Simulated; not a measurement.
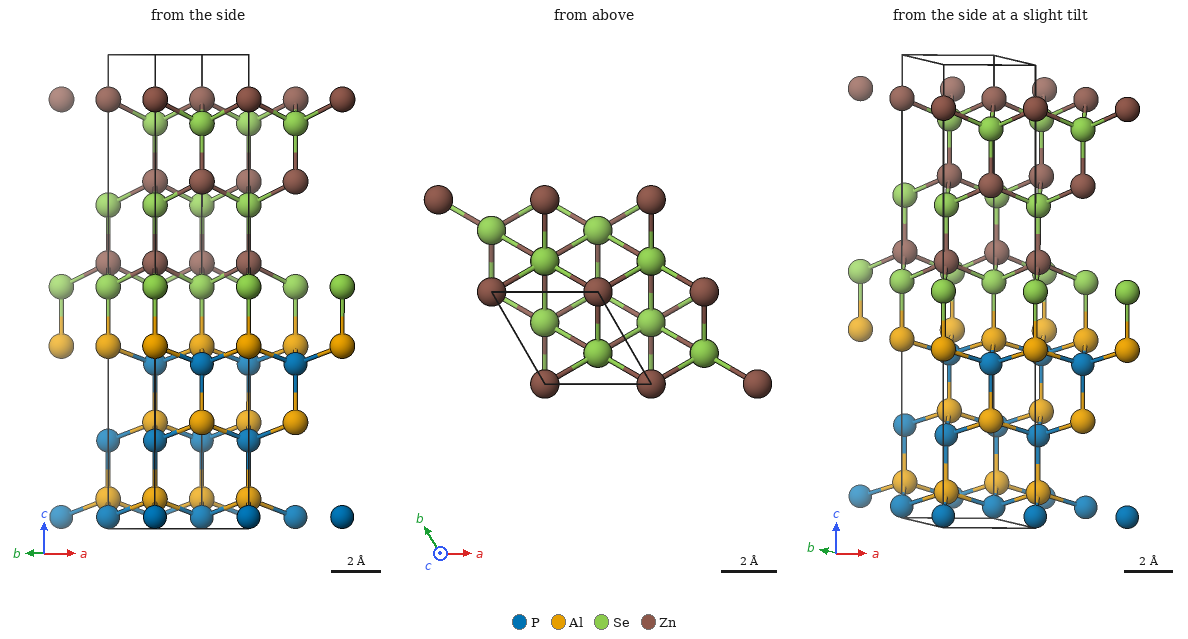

A ball-and-stick picture of a periodic stack of two materials, seen from the side, from above and from the side at a slight tilt; the box is the simulation cell in a reduced setting, and 2×2 cells are drawn in the plane (a layer on the cell's face shows at both ends).

What is joined to what, and on which faces?

Answer. AlP (1 1 1) (F-43m, 6 atoms) and ZnSe (1 1 1) (F-43m, 6 atoms).

Give the in-plane cell and the period of the stack.

Answer. The in-plane vectors are 3.89 and 3.89 Å long, those of AlP, to which ZnSe is strained; the stack repeats after 19.7 Å.

The atoms and the stacking vector were relaxed with DFT PBE, scalar-relativistic, plane waves, PAW, the in-plane cell held. The two parents, named as they started, are listed structures, not always the stable forms, and thin layers can change their stacking on relaxation.

Timing: the PBE cell relaxation behind this (12 atoms in its input) took 4.2 min on one thread of Intel Xeon Platinum 8259CL (Skylake/Cascade Lake), with a peak memory of 0.74 GiB. The host was shared, so the time is rough. The program was a development build.
